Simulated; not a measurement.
# Dielectric function and optical constants of InAs, part 2 of 2

Aim: the dielectric function of InAs, and the optical constants that follow from it. The cell comes from an older database entry, whose edges can differ from later determinations, mostly by under a per cent.

DFT, PBE, plane-wave PAW, default files, scalar-relativistic, independent-particle optical response without local fields.

So far. Step 2 (Ground state and bands): There are states at the Fermi level within the smearing, so the occupations stay smeared and the carriers get a Drude term. The cell is left with a pressure of 4.3 GPa, as it stands unrelaxed at this level.

The database entry behind the starting cell differs from later determinations by our own check (about 0.4 % short), so it need not match the best structure at ambient conditions.

**3. Spectrum (continued)**

Table of refractive index n and extinction k by photon energy:

| photon energy (eV) | n | k |
| --- | --- | --- |
| 2 | 4.46 | 1.69 |
| 4 | 4.53 | 3.20 |
| 6 | 1.28 | 2.60 |
| 8 | 0.646 | 1.67 |
| 10 | 0.423 | 1.21 |
| 12 | 0.336 | 0.661 |
| 14 | 0.412 | 0.378 |
| 16 | 0.721 | 0.182 |
| 18 | 0.808 | 0.136 |
| 20 | 0.771 | 0.208 |
| 22 | 0.866 | 0.0995 |

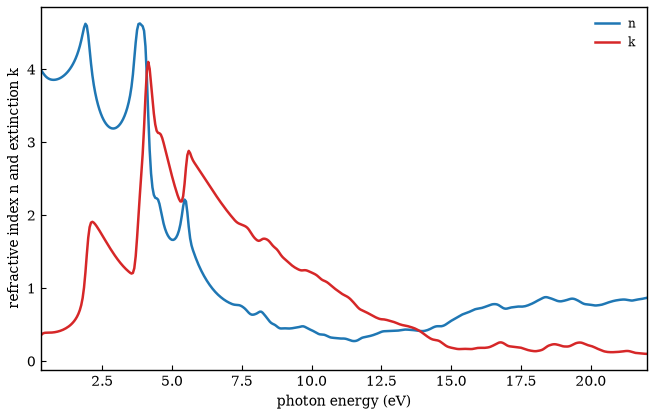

Refractive index n and extinction k, plotted against photon energy.

The reflectivity at normal incidence, any direction has structure finer than the step of the table below, so its rows give means over 1 eV, whole bins alone (the curve runs from 0.3 to 22 eV). Peaks (eV: height): 2.0: 45.4, 4.2: 62.9, 8.8: 58.2.

Table of reflectivity at normal incidence, any direction by photon energy; means over each step:

| photon energy (eV) | reflectivity at normal incidence, any direction (%) |
| --- | --- |
| 1 | 35.7 |
| 2 | 41.7 |
| 3 | 35.8 |
| 4 | 52.6 |
| 5 | 50.3 |
| 6 | 56.7 |
| 7 | 56.3 |
| 8 | 54.2 |
| 9 | 55.4 |
| 10 | 51.5 |
| 11 | 52.7 |
| 12 | 39.9 |
| 13 | 26.9 |
| 14 | 21.4 |
| 15 | 10.2 |
| 16 | 3.77 |
| 17 | 3.67 |
| 18 | 1.96 |
| 19 | 2.15 |
| 20 | 2.82 |
| 21 | 1.40 |

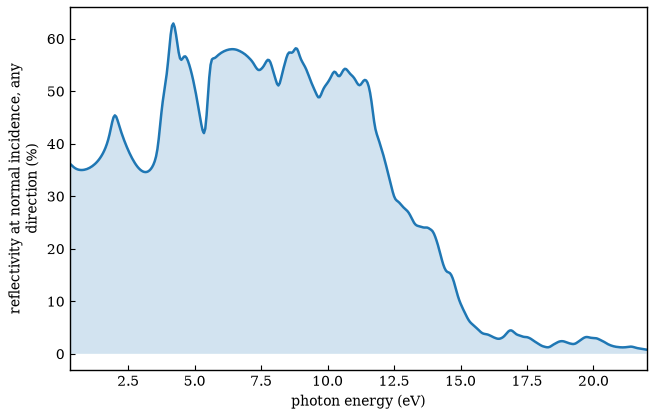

Reflectivity at normal incidence, any direction against photon energy.

The loss function −Im 1/ε at q → 0, any direction by energy loss; read off at these points:

```
energy loss (eV)  loss function −Im 1/ε at q → 0, any direction
             1.0                                         0.0139
             2.0                                         0.0291
             3.0                                         0.0606
             4.0                                         0.0307
             5.0                                         0.0998
             6.0                                         0.0940
             7.0                                          0.142
             8.0                                          0.210
             9.0                                          0.264
            10.0                                          0.376
            11.0                                          0.598
            12.0                                           1.47
            13.0                                           2.15
            14.0                                           3.18
            14.2                                           3.30
            15.0                                           1.77
            16.0                                          0.857
            17.0                                          0.972
            18.0                                          0.487
            19.0                                          0.647
            19.8                                          0.825
            20.0                                          0.788
            21.0                                          0.412
            22.0                                          0.298
```

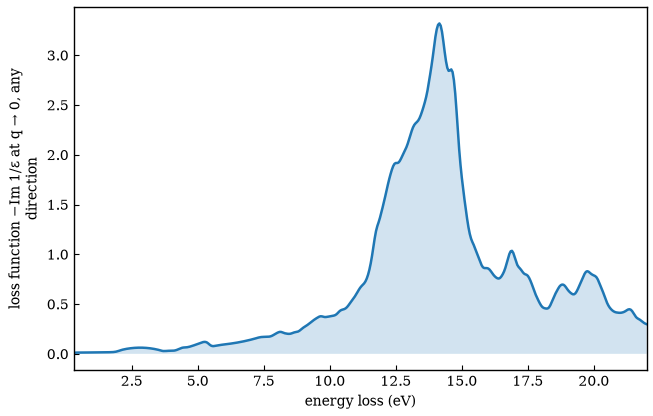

Loss function −Im 1/ε at q → 0, any direction, plotted against energy loss.

Optical constants at common wavelengths, from n + ik = √ε:

| wavelength (nm) | n | k | R (%) | 1/α |
| --- | --- | --- | --- | --- |
| 1550 | 3.85 | 0.396 | 35.0 | 312 nm |
| 1064 | 3.93 | 0.443 | 35.8 | 191 nm |
| 633 | 4.57 | 1.502 | 45.1 | 34 nm |
| 450 | 3.21 | 1.564 | 36.3 | 23 nm |
| 405 | 3.21 | 1.390 | 34.7 | 23 nm |
| 365 | 3.47 | 1.244 | 35.5 | 23 nm |
| 248 | 1.66 | 2.536 | 50.8 | 7.8 nm |

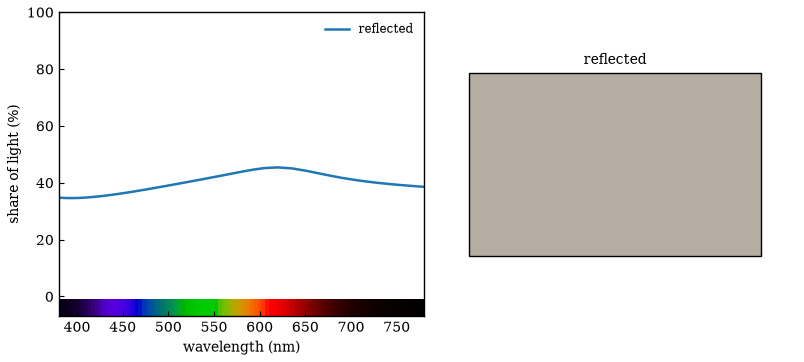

Light reflected across the visible range, with the colour that it makes of daylight (sRGB).

A polished face would reflect 42 % of daylight and look faintly yellow (CIE x = 0.330, y = 0.345 under D65).

**4. Results**

| Item | Value |
| --- | --- |
| gap on the path | 0 eV |
| main peak of the optical conductivity above 1 eV, first axis | 4.08 eV |
| Drude plasma energy, first axis | 0.263 eV |
| centre of weight of the strongest loss peak in the window, first axis | 13.9 eV |

**Reading.** At this level (PBE, independent particles) InAs is a semimetal or has a tiny gap, with few carriers whose number hangs on mesh and smearing, and a Drude plasma energy of 0.3 eV; it reflects 42 % at 550 nm. Along x the bare Drude plasma energy is 0.3 eV; Re ε first rises through zero at 13.86 eV, higher, since interband strength adds to the carriers'. The strongest loss structure up to 22 eV has its centre of weight at 13.9 eV; a free-electron gas of the 16.0 electrons in the f-sum would put its plasmon at 20.0 eV. A polished face would reflect 42 % of daylight and look faintly yellow (CIE x = 0.330, y = 0.345 under D65). In the base run ε includes the program's bounded estimate of what the bands above those summed add. The carriers' damping of 0.1 eV is typed, not computed; at 0.8 eV the carriers give 0 % of Im ε along the first axis; the rest comes from the sum over bands, which at low energy also holds close bands and the noise of the mesh. Spin-orbit coupling is left out although heavy atoms are present. Bands touch or overlap by little at this level, so the carriers are few and their weight hangs on smearing, mesh and functional. The Fermi-Dirac width of 0.05 eV acts as an electron temperature of 580 K in the carriers' term.

Wall times in the study that this comes from, which may hold more runs than are used here (PBE, InAs, 2 atoms, cutoff 420 eV), all on 4 threads of Arm Neoverse V2, shared host:

| run | k-mesh | dense mesh | wall time |
| --- | --- | --- | --- |
| SCF and bands | 7×7×7 | – | 1.4 s |
| SCF and optical response | 9×9×9 | 14×14×14 | 68 s |

[Logs are printed without paths, hosts, clocks, repeated set-up lines and the standing remarks that a program may print on its own settings, such as how far it seeks lower states.]

[Hosts, paths, dates, database ids (printed as entryN), source tags and the programs' standing remarks are cut or masked in the printed files.]
